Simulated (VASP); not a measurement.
Core levels calculation of MgB$_{2}$ (part 1 of 2)

System: MgB$_{2}$ (P6/mmm, 18 atoms in the cell).
Method: Kohn-Sham DFT of a periodic cell, PBEsol, VASP PAW PBE potentials, minimal, no spin polarisation (VASP 6.6.1).

The structure derives from an entry of the Crystallography Open Database.

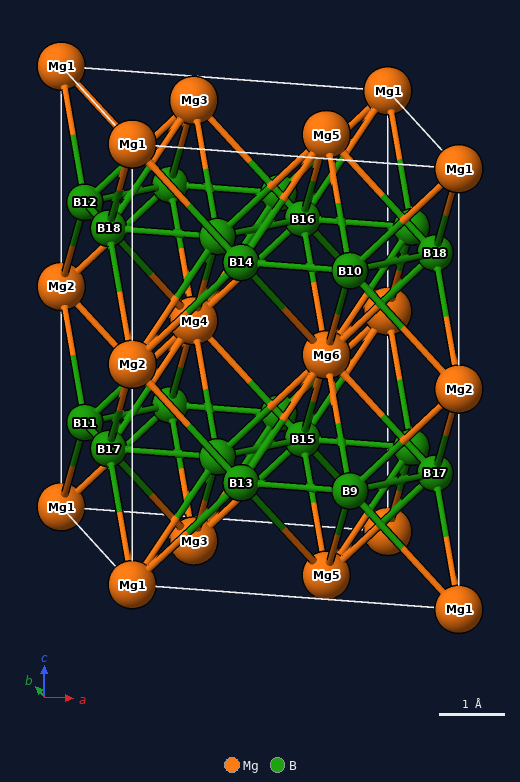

The structure as given in the input (ball-and-stick view of the cell of the calculation, seen slightly off an axis; atoms are numbered from 1 in the order of the input).

INCAR
```
PREC     = Accurate       # precision mode
ENCUT    = 500            # plane-wave cutoff, eV
EDIFF    = 1E-6           # SCF threshold, eV
ISMEAR   = 1              # smearing method
SIGMA    = 0.1            # smearing width, eV
LREAL    = F              # projectors in reciprocal space
LASPH    = T              # aspherical terms in the spheres
NELM     = 100            # most SCF steps
ALGO     = Normal         # electronic algorithm
ISIF     = 2              # what is computed and relaxed
LWAVE    = F              # write WAVECAR
LCHARG   = F              # write CHGCAR
GGA      = PS             # functional
ICORELEVEL= 2            
CLNT     = 1            
CLN      = 2            
CLL      = 1            
CLZ      = 1            
NELECT   = 49.0         
KPAR     = 4
```

KPOINTS
```
Automatic mesh
0
Gamma
  7 7 5
```

POSCAR
```
MgB2
1.0
    4.6275000000      2.6716883710      0.0000000000
   -4.6275000000      2.6716883710      0.0000000000
    0.0000000000      0.0000000000      7.0460000000
Mg Mg B
1 5 12
Direct
    0.0000000000      0.0000000000      0.0000000000
    0.0000000000      0.0000000000      0.5000000000
    0.3333333333      0.6666666667      0.0000000000
    0.3333333333      0.6666666667      0.5000000000
    0.6666666667      0.3333333333      0.0000000000
    0.6666666667      0.3333333333      0.5000000000
    0.3333333333      0.3333333334      0.2500000000
    0.3333333333      0.3333333334      0.7500000000
    0.6666666667      0.0000000000      0.2500000000
    0.6666666667      0.0000000000      0.7500000000
    0.0000000000      0.6666666667      0.2500000000
    0.0000000000      0.6666666667      0.7500000000
    0.3333333333      1.0000000000      0.2500000000
    0.3333333333      1.0000000000      0.7500000000
    0.6666666667      0.6666666666      0.2500000000
    0.6666666667      0.6666666666      0.7500000000
    0.0000000000      0.3333333333      0.2500000000
    0.0000000000      0.3333333333      0.7500000000
```

Hardware: 4 threads of Intel Xeon (Sapphire Rapids), 176 GiB of memory available, shared host.

Launched with:
```bash
cat potpaw_PBE.64/Mg/POTCAR potpaw_PBE.64/Mg/POTCAR potpaw_PBE.64/B/POTCAR > POTCAR
mpirun -np 4 vasp_std > vasp.out
```

OSZICAR
```
N       E                     dE             d eps       ncg     rms          rms(c)
DAV:   1     0.107789631454E+03    0.10779E+03   -0.19603E+04  1632   0.119E+03
DAV:   2    -0.926737357166E+02   -0.20046E+03   -0.18853E+03  2140   0.198E+02
DAV:   3    -0.102244077064E+03   -0.95703E+01   -0.93947E+01  2030   0.433E+01
DAV:   4    -0.102384831092E+03   -0.14075E+00   -0.14038E+00  2056   0.550E+00
DAV:   5    -0.102388098472E+03   -0.32674E-02   -0.32655E-02  2076   0.837E-01    0.120E+01
DAV:   6    -0.952045133970E+02    0.71836E+01   -0.10490E+01  1896   0.112E+01    0.597E+00
DAV:   7    -0.938044601357E+02    0.14001E+01   -0.64511E+00  2020   0.861E+00    0.175E+00
DAV:   8    -0.938393484700E+02   -0.34888E-01   -0.93208E-01  1884   0.372E+00    0.106E+00
DAV:   9    -0.937704394281E+02    0.68909E-01   -0.17795E-01  1938   0.149E+00    0.123E-01
DAV:  10    -0.937705918544E+02   -0.15243E-03   -0.14671E-02  1994   0.452E-01    0.110E-01
DAV:  11    -0.937701718171E+02    0.42004E-03   -0.17256E-03  1988   0.156E-01    0.252E-02
DAV:  12    -0.937701688737E+02    0.29434E-05   -0.46470E-05  2052   0.300E-02    0.685E-03
DAV:  13    -0.937701680540E+02    0.81972E-06   -0.69554E-06  1992   0.105E-02
   1 F= -.93770168E+02 E0= -.93767891E+02  d E =-.683010E-02
```

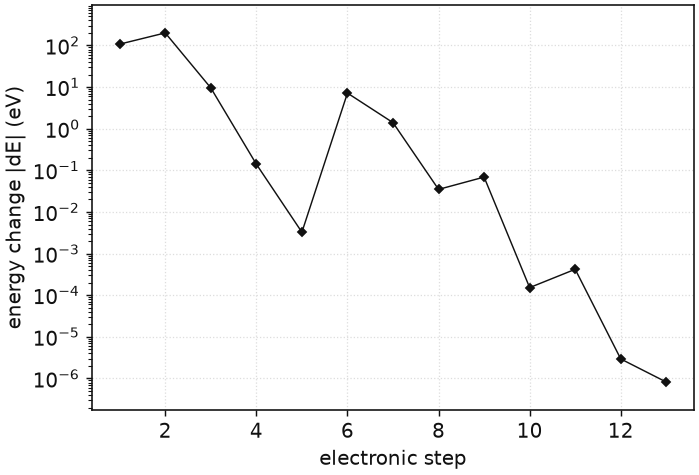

Convergence of the self-consistent field: energy change |dE| against the electronic step. It takes 13 electronic steps. The density is held fixed in the first few steps, and dE rises again when its update begins.

Parts of OUTCAR
```
PREC = Accurate
   ENCUT = 500
   EDIFF = 1E-6
   ISMEAR = 1
   LREAL = F
   LASPH = T
   NELM = 100
   ISIF = 2
   GGA = PS
   NELECT = 49.0

 ion  position               nearest neighbor table
   1  0.000  0.000  0.000-   9 2.51  10 2.51  11 2.51  12 2.51  13 2.51  14 2.51  17 2.51  18 2.51
                            15 2.51  16 2.51   7 2.51   8 2.51   3 3.08   5 3.08   5 3.09   3 3.09
   2  0.000  0.000  0.500-   9 2.51  10 2.51  11 2.51  12 2.51  13 2.51  14 2.51  17 2.51  18 2.51
                            15 2.51  16 2.51   7 2.51   8 2.51   4 3.08   6 3.08   6 3.09   4 3.09
   3  0.333  0.667  0.000-  11 2.51  12 2.51  13 2.51  14 2.51   7 2.51   8 2.51   9 2.51  10 2.51
                            17 2.51  18 2.51  15 2.51  16 2.51   1 3.08   5 3.08   5 3.08   1 3.09
   4  0.333  0.667  0.500-  11 2.51  12 2.51  13 2.51  14 2.51   7 2.51   8 2.51   9 2.51  10 2.51
                            17 2.51  18 2.51  15 2.51  16 2.51   2 3.08   6 3.08   6 3.08   2 3.09
   5  0.667  0.333  0.000-   9 2.51  10 2.51  17 2.51  18 2.51  15 2.51  16 2.51  11 2.51  12 2.51
                            13 2.51  14 2.51   7 2.51   8 2.51   1 3.08   3 3.08   3 3.08   1 3.09
   6  0.667  0.333  0.500-   9 2.51  10 2.51  17 2.51  18 2.51  15 2.51  16 2.51  11 2.51  12 2.51
                            13 2.51  14 2.51   7 2.51   8 2.51   2 3.08   4 3.08   4 3.08   2 3.09
   7  0.333  0.333  0.250-  17 1.78  15 1.78  13 1.78   4 2.51   3 2.51   2 2.51   1 2.51   6 2.51
                             5 2.51
   8  0.333  0.333  0.750-  18 1.78  16 1.78  14 1.78   4 2.51   3 2.51   2 2.51   1 2.51   6 2.51
                             5 2.51
   9  0.667  0.000  0.250-  17 1.78  15 1.78  13 1.78   6 2.51   1 2.51   2 2.51   5 2.51   4 2.51
                             3 2.51
  10  0.667  0.000  0.750-  18 1.78  16 1.78  14 1.78   6 2.51   1 2.51   2 2.51   5 2.51   4 2.51
                             3 2.51
  11  0.000  0.667  0.250-  15 1.78  13 1.78  17 1.78   4 2.51   1 2.51   2 2.51   3 2.51   6 2.51
                             5 2.51
  12  0.000  0.667  0.750-  16 1.78  14 1.78  18 1.78   4 2.51   1 2.51   2 2.51   3 2.51   6 2.51
                             5 2.51
  13  0.333  0.000  0.250-  11 1.78   7 1.78   9 1.78   4 2.51   1 2.51   2 2.51   3 2.51   6 2.51
                             5 2.51
  14  0.333  0.000  0.750-  12 1.78   8 1.78  10 1.78   4 2.51   1 2.51   2 2.51   3 2.51   6 2.51
                             5 2.51
  15  0.667  0.667  0.250-  11 1.78   7 1.78   9 1.78   6 2.51   5 2.51   2 2.51   1 2.51   4 2.51
                             3 2.51
  16  0.667  0.667  0.750-  12 1.78   8 1.78  10 1.78   6 2.51   5 2.51   2 2.51   1 2.51   4 2.51
                             3 2.51
  17  0.000  0.333  0.250-   7 1.78   9 1.78  11 1.78   6 2.51   1 2.51   2 2.51   5 2.51   4 2.51
                             3 2.51
  18  0.000  0.333  0.750-   8 1.78  10 1.78  12 1.78   6 2.51   1 2.51   2 2.51   5 2.51   4 2.51
                             3 2.51

  LATTYP: Found a hexagonal cell.
 ALAT       =     5.3433767415
 C/A-ratio  =     1.3186418141

  Lattice vectors:

 A1 = (   4.6275000000,   2.6716883710,   0.0000000000)
 A2 = (  -4.6275000000,   2.6716883710,   0.0000000000)
 A3 = (   0.0000000000,   0.0000000000,   7.0460000000)

Analysis of symmetry for initial positions (statically):
=====================================================================
 Subroutine PRICEL returns:
 Original cell was already a primitive cell.

 Routine SETGRP: Setting up the symmetry group for a
 hexagonal supercell.

 Subroutine GETGRP returns: Found 24 space group operations
 (whereof 24 operations were pure point group operations)
 out of a pool of 24 trial point group operations.

The static configuration has the point symmetry D_6h.

Analysis of symmetry for dynamics (positions and initial velocities):
=====================================================================
 Subroutine PRICEL returns:
 Original cell was already a primitive cell.

 Routine SETGRP: Setting up the symmetry group for a
 hexagonal supercell.

 Subroutine GETGRP returns: Found 24 space group operations
 (whereof 24 operations were pure point group operations)
 out of a pool of 24 trial point group operations.

The dynamic configuration has the point symmetry D_6h.

 Subroutine INISYM returns: Found 24 space group operations
 (whereof 24 operations are pure point group operations),
 and found     1 'primitive' translations

----------------------------------------------------------------------------------------

                                     Primitive cell

  volume of cell :     174.2227

  direct lattice vectors                    reciprocal lattice vectors
     4.627500000  2.671688371  0.000000000     0.108049703  0.187147575  0.000000000
    -4.627500000  2.671688371  0.000000000    -0.108049703  0.187147575  0.000000000
     0.000000000  0.000000000  7.046000000     0.000000000  0.000000000  0.141924496

  length of vectors
     5.343376742  5.343376742  7.046000000     0.216099406  0.216099406  0.141924496

  position of ions in fractional coordinates (direct lattice)
     0.000000000  0.000000000  0.000000000
     0.000000000  0.000000000  0.500000000
     0.333333333  0.666666667  0.000000000
     0.333333333  0.666666667  0.500000000
     0.666666667  0.333333333  0.000000000
     0.666666667  0.333333333  0.500000000
     0.333333333  0.333333333  0.250000000
     0.333333333  0.333333333  0.750000000
     0.666666667  0.000000000  0.250000000
     0.666666667  0.000000000  0.750000000
     0.000000000  0.666666667  0.250000000
     0.000000000  0.666666667  0.750000000
     0.333333333  0.000000000  0.250000000
     0.333333333  0.000000000  0.750000000
     0.666666667  0.666666667  0.250000000
     0.666666667  0.666666667  0.750000000
     0.000000000  0.333333333  0.250000000
     0.000000000  0.333333333  0.750000000

  ion indices of the primitive-cell ions
   primitive index   ion index
                 1           1
                 2           2
                 3           3
                 4           4
                 5           5
                 6           6
                 7           7
                 8           8
                 9           9
                10          10
                11          11
                12          12
                13          13
                14          14
                15          15
                16          16
                17          17
                18          18

----------------------------------------------------------------------------------------

 KPOINTS: Automatic mesh

Automatic generation of k-mesh.
 Grid dimensions read from file:
 generate k-points for:    7    7    5

 Generating k-lattice:

  Cartesian coordinates                     Fractional coordinates (reciprocal lattice)
     0.015435672  0.026735368  0.000000000     0.142857143  0.000000000  0.000000000
    -0.015435672  0.026735368  0.000000000     0.000000000  0.142857143  0.000000000
     0.000000000  0.000000000  0.028384899     0.000000000  0.000000000  0.200000000

  Length of vectors
     0.030871344  0.030871344  0.028384899

  Shift w.r.t. Gamma in fractional coordinates (k-lattice)
     0.000000000  0.000000000  0.000000000

 Subroutine IBZKPT returns following result:
 ===========================================

 Found     24 irreducible k-points:

 Following reciprocal coordinates:
            Coordinates               Weight
  0.000000  0.000000  0.000000      1.000000
  0.142857  0.000000  0.000000      6.000000
  0.285714  0.000000  0.000000      6.000000
  0.428571 -0.000000  0.000000      6.000000
  0.142857  0.142857  0.000000      6.000000
  0.285714  0.142857  0.000000     12.000000
  0.428571  0.142857  0.000000      6.000000
  0.285714  0.285714  0.000000      6.000000
  0.000000  0.000000  0.200000      2.000000
  0.142857  0.000000  0.200000     12.000000
  0.285714  0.000000  0.200000     12.000000
  0.428571 -0.000000  0.200000     12.000000
  0.142857  0.142857  0.200000     12.000000
  0.285714  0.142857  0.200000     24.000000
  0.428571  0.142857  0.200000     12.000000
  0.285714  0.285714  0.200000     12.000000
  0.000000  0.000000  0.400000      2.000000
  0.142857  0.000000  0.400000     12.000000
  0.285714  0.000000  0.400000     12.000000
  0.428571 -0.000000  0.400000     12.000000
  0.142857  0.142857  0.400000     12.000000
  0.285714  0.142857  0.400000     24.000000
  0.428571  0.142857  0.400000     12.000000
  0.285714  0.285714  0.400000     12.000000
   k-points           NKPTS =     24   k-points in BZ     NKDIM =     24   number of bands    NBANDS=     34
   number of dos      NEDOS =    301   number of ions     NIONS =     18
   total plane-waves  NPLWV =  86400
   dimension x,y,z NGX =    40 NGY =   40 NGZ =   54
   dimension x,y,z NGXF=    80 NGYF=   80 NGZF=  108
   ions per type =               1   5  12
   NGX,Y,Z   is equivalent  to a cutoff of  12.45, 12.45, 12.74 a.u.
   NGXF,Y,Z  is equivalent  to a cutoff of  24.89, 24.89, 25.48 a.u.
 SYSTEM =  unknown system
   PREC   = accura    normal or accurate (medium, high low for compatibility)
   ISTART =      0    job   : 0-new  1-cont  2-samecut
   ICHARG =      2    charge: 1-file 2-atom 10-const
   ISPIN  =      1    spin polarized calculation?
   LNONCOLLINEAR =      F non collinear calculations
   LSORBIT =      F    spin-orbit coupling
   LASPH  =      T    aspherical Exc in radial PAW
   ENCUT  =  500.0 eV  36.75 Ry    6.06 a.u.   9.74  9.74 12.85*2*pi/ulx,y,z
   NELM   =    100;   NELMIN=  2; NELMDL= -5     # of ELM steps
   EDIFF  = 0.1E-05   stopping-criterion for ELM
   LREAL  =      F    real-space projection
   EDIFFG = 0.1E-04   stopping-criterion for IOM
   NSW    =      0    number of steps for IOM
   IBRION =     -1    ionic relax: 0-MD 1-quasi-New 2-CG
   NFREE  =      0    steps in history (QN), initial steepest desc. (CG)
   ISIF   =      2    stress and relaxation
   ISYM   =      2    0-nonsym 1-usesym 2-fastsym
   POTIM  = 0.5000    time-step for ionic-motion
   TEBEG  =    0.0;   TEEND  =   0.0 temperature during run
   PSTRESS=    0.0 pullay stress
   NELECT =      49.0000    total number of electrons
   NUPDOWN=      -1.0000    fix difference up-down
   EMIN   =  10.00;   EMAX   =-10.00  energy-range for DOS
   EFERMI =   0.00;   METHOD = LEGACY
   ISMEAR =     1;   SIGMA  =   0.10  broadening in eV -4-tet -1-fermi 0-gaus
   EFERMI_NEDOS =   21; number of points for ismear=-14 and -15
   IALGO  =     38    algorithm
   IMIX   =      4    mixing-type and parameters
     AMIX     =   0.40;   BMIX     =  1.00
     AMIX_MAG =   1.60;   BMIX_MAG =  1.00
  volume/ion in A,a.u.               =       9.68        65.32
  Fermi-wavevector in a.u.,A,eV,Ry     =   1.072602  2.026924 15.653161  1.150475
  Thomas-Fermi vector in A             =   2.208377
   LORBIT       =      0    0 simple, 1 ext, 2 COOP (PROOUT), +10 PAW based schemes
   GGA     = PS    functional components
   LHFCALC =     F    Hartree Fock is set to
   AEXX    =    0.0000 exact exchange contribution
   IVDW    =     0    specifies the selected vdW correction
   LEPSILON=     F    determine dielectric tensor
   LRPA    =     F    only Hartree local field effects (RPA)
 non-spin polarized calculation
 Methfessel and Paxton  Order N= 1 SIGMA  =   0.10
  energy-cutoff  :      500.00
  volume of cell :      174.22
 maximum number of plane-waves:      4442
 NGX is ok and might be reduce to    40
   NGX = 19   NGY = 19   NGZ = 25

 number of electron      49.0000001 magnetization
```

Timing: the VASP run behind this (18 atoms in its input) took 41 s of wall time on 4 MPI ranks of Intel Xeon Platinum 8488C (Sapphire Rapids). The machine was shared with other jobs, which can slow a run.
